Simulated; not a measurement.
# Infrared lines of AgBr

AgBr (space group Fm3̄m, No. 225), a = 5.584 Å. Zone-centre modes computed with LDA by density-functional perturbation theory on 4 × 4 × 4 wavevectors (a plane-wave cutoff of 420 eV and 12 × 12 × 12 k-points). Each line is drawn with a width of 4 cm⁻¹, chosen for the plot; the lines are those of transverse modes, and the longitudinal ones of polar modes lie higher.

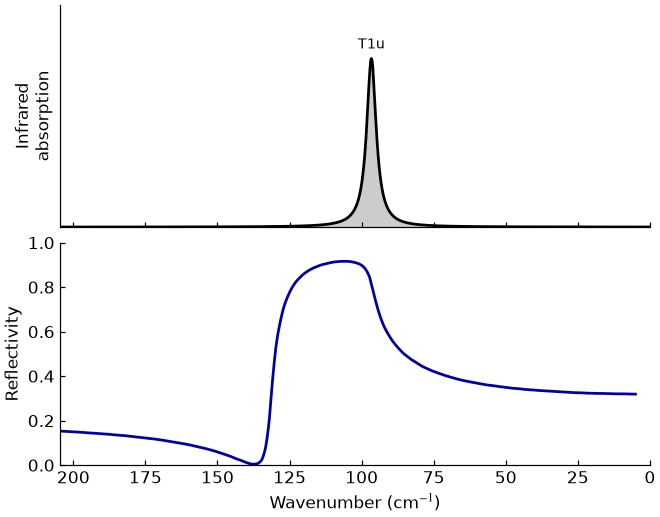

With two atoms in the primitive cell there are 3 optical modes. The two transverse ones lie at 96.6 cm⁻¹; the longitudinal one is lifted by its electric field. The vibrations raise the dielectric constant from 6.93 (electrons alone) to 12.93. By the Lyddane–Sachs–Teller relation the longitudinal partner of the single infrared mode then lies at 132 cm⁻¹. More than 80 % of the light is reflected from about 95 to 125 cm⁻¹: the reststrahlen band. The reflectivity treats each mode as an oscillator whose damping is assumed to be 2 % of its frequency.

Run time: 4 min on 4 threads of Arm Neoverse V2, shared host (DFPT phonons, LDA, AgBr, 2 atoms, k-mesh 12×12×12, cutoff 420 eV, q-mesh 4×4×4).
